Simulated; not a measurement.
## Molecular dynamics of C5H12S (part 1 of 2)

C5H12S, SMILES CCCCSC, computed with RKS revPBE-d4/def2-SVP.

The geometry comes from this level: PBE0-D4/def2-TZVP. Figures and captions count atoms from 1; the log counts them from 0 in places.

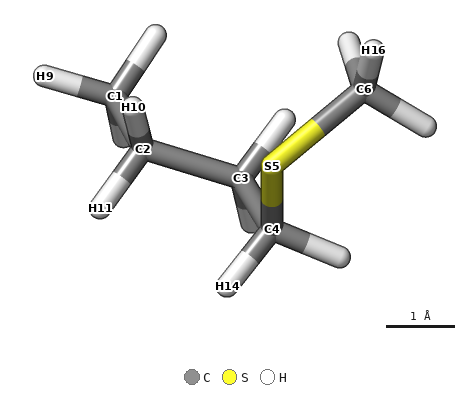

*The structure as given in the input (stick view, seen at a tilt; atoms are numbered from 1 in the order of the input).*

Bond lengths as drawn: C–C 1.52 Å, C–H 1.09 to 1.10 Å and C–S 1.80 to 1.81 Å.

Summary

- outcome: finished
- mean temperature over the second half: 301 K
- trajectory: 30 steps, 15 fs
- ensemble: nve
- temperature in the input: 500 K
- time step: 0.5 fs
- potential energy (last step): −16206.3070 eV
- mean-field energy (last step): −16205.0652 eV
- dispersion energy (last step): −1.2418 eV
- SCF solution under orbital rotations (last step): stable
- largest force (length of the vector) (last step): 2.401 eV/Å
- dipole moment (last step): 1.40 D
- hardware: 2 CPU threads, shared host
- wall time: 85 s (CPU time 2.6 min)
- peak memory: 0.23 GiB

Notes

So short a trajectory is not equilibrated.

Input
```yaml
crystal:
  periodic: [false, false, false]
  atoms:
    - {symbol: C, position_ang: [1.057648, -0.482214, 2.330136]}
    - {symbol: C, position_ang: [1.168520, -0.244375, 0.834719]}
    - {symbol: C, position_ang: [-0.018214, -0.794836, 0.063355]}
    - {symbol: C, position_ang: [0.048905, -0.550374, -1.435523]}
    - {symbol: S, position_ang: [-0.003266, 1.180823, -1.949396]}
    - {symbol: C, position_ang: [-1.707021, 1.586476, -1.549725]}
    - {symbol: H, position_ang: [0.165489, 0.000036, 2.739968]}
    - {symbol: H, position_ang: [0.988375, -1.549506, 2.559801]}
    - {symbol: H, position_ang: [1.923210, -0.083763, 2.864064]}
    - {symbol: H, position_ang: [1.259602, 0.826729, 0.630544]}
    - {symbol: H, position_ang: [2.087269, -0.706003, 0.453509]}
    - {symbol: H, position_ang: [-0.089306, -1.877689, 0.226869]}
    - {symbol: H, position_ang: [-0.946272, -0.372648, 0.465487]}
    - {symbol: H, position_ang: [0.993686, -0.927581, -1.838336]}
    - {symbol: H, position_ang: [-0.753936, -1.082812, -1.953801]}
    - {symbol: H, position_ang: [-1.878329, 2.605489, -1.898141]}
    - {symbol: H, position_ang: [-1.896727, 1.552828, -0.475984]}
    - {symbol: H, position_ang: [-2.399625, 0.919402, -2.067526]}
basis:
  gaussian: {orbitals: def2-SVP}
hamiltonian: {xc: {name: revPBE}, dispersion: d4}
md: {timestep: 0.5 fs, n_steps: 30, ensemble: nve, temperature: 500, initial_velocities: maxwell_boltzmann, seed: 770}
```

Run as:
```bash
dft run in.yaml --threads 2 --pin off --events-out ev --progress --plain --max-ram 31744MiB --backend cpu
```

What the program printed
```
Functional definition: revPBE
  name "revPBE"
  cite "Zhang & Yang, Phys. Rev. Lett. 80, 890 (1998) doi:10.1103/PhysRevLett.80.890"
  cite "Perdew, Burke & Ernzerhof, Phys. Rev. Lett. 77, 3865 (1996) doi:10.1103/PhysRevLett.77.3865"
  parameter kappa = 1.245
  parameter beta = 0.06672455060314922
  exchange = pbe_x(kappa = kappa, mu = beta*pi^2/3)
  correlation = pbe_c(beta = beta)
1691 factors; their error is unknown
mean field evaluation 1: about -16189.0467 eV, gradient 8.0e1 eV
mean field evaluation 2: about -16163.6812 eV, gradient 1.2e2 eV
mean field evaluation 4: about -16205.4695 eV, gradient 6.3e0 eV
mean field evaluation 8: about -16205.5659 eV, gradient 1.6e-1 eV
mean field evaluation 16: about -16205.4840 eV, gradient 2.5e-3 eV
mean field -16205.48397130 eV, -595.5405514736 hartree, gradient 4.5e-5 eV, S^2 0.000000; 0 other end points of the search recorded, 0 dependent functions left out
the calculation of the forces begins
reference -16205.48401929 eV, -595.5405532374 hartree; 29, 29 occupied and 119, 119 virtual orbitals, 1691 factors
md step     0: t =     0.00 fs  T =   500.0 K  F+E_penalty+E_count = -16206.75293036 eV  E_kin = 1.034080 eV  conserved = -16205.71885037 eV  (30 SCF iters)
these checks for a lower state are left out or cut short: starts, cluster_reference, orbital_swaps, neighbouring_geometries, increment
1691 factors; their error is unknown
mean field -16205.47006571 eV, -595.5400404526 hartree, gradient 2.0e-5 eV, S^2 0.000000; 0 other end points of the search recorded, 0 dependent functions left out
the calculation of the forces begins
reference -16205.47011371 eV, -595.5400422166 hartree; 29, 29 occupied and 119, 119 virtual orbitals, 1691 factors
md step     1: t =     0.50 fs  T =   493.4 K  F+E_penalty+E_count = -16206.73852863 eV  E_kin = 1.020365 eV  conserved = -16205.71816389 eV  (30 SCF iters, 3 dispersion substeps)
[... from here on the SCF iterations and repeated set-up lines of each step are left out, up to the last step ...]
md step     2: t =     1.00 fs  T =   459.6 K  F+E_penalty+E_count = -16206.66686447 eV  E_kin = 0.950464 eV  conserved = -16205.71640036 eV  (30 SCF iters, 3 dispersion substeps)
md step     3: t =     1.50 fs  T =   411.0 K  F+E_penalty+E_count = -16206.56429615 eV  E_kin = 0.849950 eV  conserved = -16205.71434569 eV  (30 SCF iters, 3 dispersion substeps)
md step     4: t =     2.00 fs  T =   362.2 K  F+E_penalty+E_count = -16206.46199137 eV  E_kin = 0.749179 eV  conserved = -16205.71281255 eV  (30 SCF iters, 3 dispersion substeps)
md step     5: t =     2.50 fs  T =   324.6 K  F+E_penalty+E_count = -16206.38350794 eV  E_kin = 0.671257 eV  conserved = -16205.71225073 eV  (30 SCF iters, 3 dispersion substeps)
md step     6: t =     3.00 fs  T =   302.3 K  F+E_penalty+E_count = -16206.33780880 eV  E_kin = 0.625262 eV  conserved = -16205.71254718 eV  (30 SCF iters, 3 dispersion substeps)
md step     7: t =     3.50 fs  T =   293.7 K  F+E_penalty+E_count = -16206.32060872 eV  E_kin = 0.607389 eV  conserved = -16205.71321973 eV  (30 SCF iters, 3 dispersion substeps)
md step     8: t =     4.00 fs  T =   293.7 K  F+E_penalty+E_count = -16206.32133358 eV  E_kin = 0.607510 eV  conserved = -16205.71382386 eV  (30 SCF iters, 3 dispersion substeps)
md step     9: t =     4.50 fs  T =   297.7 K  F+E_penalty+E_count = -16206.32986095 eV  E_kin = 0.615657 eV  conserved = -16205.71420435 eV  (30 SCF iters, 3 dispersion substeps)
md step    10: t =     5.00 fs  T =   302.1 K  F+E_penalty+E_count = -16206.33923376 eV  E_kin = 0.624775 eV  conserved = -16205.71445828 eV  (30 SCF iters, 3 dispersion substeps)
md step    11: t =     5.50 fs  T =   304.6 K  F+E_penalty+E_count = -16206.34464143 eV  E_kin = 0.629893 eV  conserved = -16205.71474850 eV  (30 SCF iters, 3 dispersion substeps)
md step    12: t =     6.00 fs  T =   302.8 K  F+E_penalty+E_count = -16206.34132054 eV  E_kin = 0.626193 eV  conserved = -16205.71512739 eV  (30 SCF iters, 3 dispersion substeps)
md step    13: t =     6.50 fs  T =   294.2 K  F+E_penalty+E_count = -16206.32399606 eV  E_kin = 0.608548 eV  conserved = -16205.71544804 eV  (30 SCF iters, 3 dispersion substeps)
md step    14: t =     7.00 fs  T =   277.4 K  F+E_penalty+E_count = -16206.28917963 eV  E_kin = 0.573787 eV  conserved = -16205.71539297 eV  (30 SCF iters, 3 dispersion substeps)
md step    15: t =     7.50 fs  T =   253.9 K  F+E_penalty+E_count = -16206.23978482 eV  E_kin = 0.525130 eV  conserved = -16205.71465505 eV  (30 SCF iters, 3 dispersion substeps)
md step    16: t =     8.00 fs  T =   230.1 K  F+E_penalty+E_count = -16206.18921420 eV  E_kin = 0.475958 eV  conserved = -16205.71325600 eV  (30 SCF iters, 3 dispersion substeps)
md step    17: t =     8.50 fs  T =   216.8 K  F+E_penalty+E_count = -16206.16026441 eV  E_kin = 0.448467 eV  conserved = -16205.71179752 eV  (31 SCF iters, 3 dispersion substeps)
md step    18: t =     9.00 fs  T =   224.5 K  F+E_penalty+E_count = -16206.17559699 eV  E_kin = 0.464328 eV  conserved = -16205.71126929 eV  (31 SCF iters, 3 dispersion substeps)
md step    19: t =     9.50 fs  T =   256.6 K  F+E_penalty+E_count = -16206.24308755 eV  E_kin = 0.530771 eV  conserved = -16205.71231628 eV  (31 SCF iters, 3 dispersion substeps)
md step    20: t =    10.00 fs  T =   305.6 K  F+E_penalty+E_count = -16206.34667546 eV  E_kin = 0.632086 eV  conserved = -16205.71458912 eV  (30 SCF iters, 3 dispersion substeps)
md step    21: t =    10.50 fs  T =   355.3 K  F+E_penalty+E_count = -16206.45170914 eV  E_kin = 0.734776 eV  conserved = -16205.71693276 eV  (30 SCF iters, 3 dispersion substeps)
md step    22: t =    11.00 fs  T =   388.7 K  F+E_penalty+E_count = -16206.52208810 eV  E_kin = 0.803874 eV  conserved = -16205.71821377 eV  (30 SCF iters, 3 dispersion substeps)
md step    23: t =    11.50 fs  T =   396.2 K  F+E_penalty+E_count = -16206.53741540 eV  E_kin = 0.819455 eV  conserved = -16205.71796068 eV  (30 SCF iters, 3 dispersion substeps)
md step    24: t =    12.00 fs  T =   379.1 K  F+E_penalty+E_count = -16206.50050790 eV  E_kin = 0.784041 eV  conserved = -16205.71646658 eV  (30 SCF iters, 3 dispersion substeps)
md step    25: t =    12.50 fs  T =   347.5 K  F+E_penalty+E_count = -16206.43325452 eV  E_kin = 0.718713 eV  conserved = -16205.71454108 eV  (30 SCF iters, 3 dispersion substeps)
md step    26: t =    13.00 fs  T =   314.9 K  F+E_penalty+E_count = -16206.36443881 eV  E_kin = 0.651349 eV  conserved = -16205.71308978 eV  (31 SCF iters, 3 dispersion substeps)
md step    27: t =    13.50 fs  T =   291.8 K  F+E_penalty+E_count = -16206.31604830 eV  E_kin = 0.603417 eV  conserved = -16205.71263153 eV  (31 SCF iters, 3 dispersion substeps)
md step    28: t =    14.00 fs  T =   281.5 K  F+E_penalty+E_count = -16206.29530138 eV  E_kin = 0.582258 eV  conserved = -16205.71304319 eV  (31 SCF iters, 3 dispersion substeps)
md step    29: t =    14.50 fs  T =   281.6 K  F+E_penalty+E_count = -16206.29610828 eV  E_kin = 0.582333 eV  conserved = -16205.71377535 eV  (31 SCF iters, 3 dispersion substeps)
these checks for a lower state are left out or cut short: starts, cluster_reference, orbital_swaps, neighbouring_geometries, increment
1691 factors; their error is unknown
mean field -16205.06517112 eV, -595.5251608509 hartree, gradient 8.4e-6 eV, S^2 0.000000; 0 other end points of the search recorded, 0 dependent functions left out
the calculation of the forces begins
reference -16205.06521960 eV, -595.5251626325 hartree; 29, 29 occupied and 119, 119 virtual orbitals, 1691 factors
1691 factors; their error is unknown
mean field evaluation 256: about -16162.9851 eV, gradient 1.2e2 eV
mean field -16205.06517112 eV, -595.5251608509 hartree, gradient 2.4e-5 eV, S^2 0.000000; 1 other end points of the search recorded, 0 dependent functions left out
the calculation of the forces begins
reference -16205.06521960 eV, -595.5251626325 hartree; 29, 29 occupied and 119, 119 virtual orbitals, 1691 factors
md step    30: t =    15.00 fs  T =   286.6 K  F+E_penalty+E_count = -16206.30696427 eV  E_kin = 0.592636 eV  conserved = -16205.71432820 eV  (32 SCF iters, 3 dispersion substeps)
```

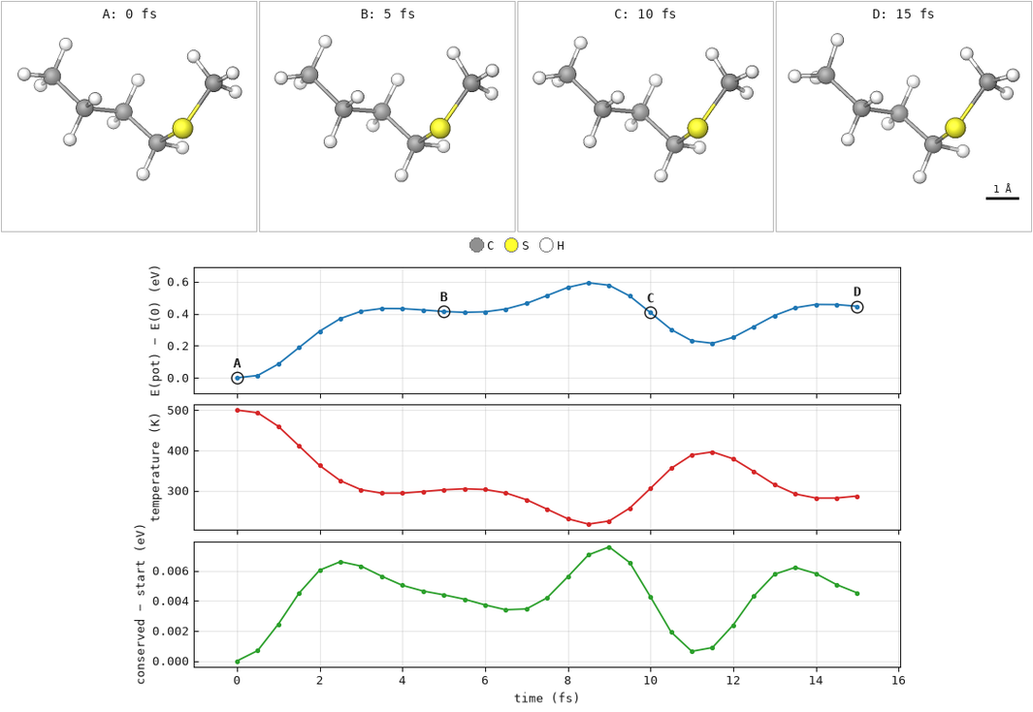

*Frames of the molecular dynamics (ball-and-stick, seen at a tilt) above the curves, on which the letters mark them.*

The trajectory kept here has 31 frames over 15 fs. The temperature starts at 500 K, ranges from 217 to 500 K and averages 301 K over the second half. The potential energy ends 0.446 eV above its first value. The conserved quantity stays within 0.0076 eV. After an unweighted best fit of the last frame on the first, the root-mean-square displacement is 0.16 Å, and H7 has moved furthest (0.31 Å).

Hardware: 2 threads of AMD EPYC 7R13. The machine was shared, and the program was a development build.
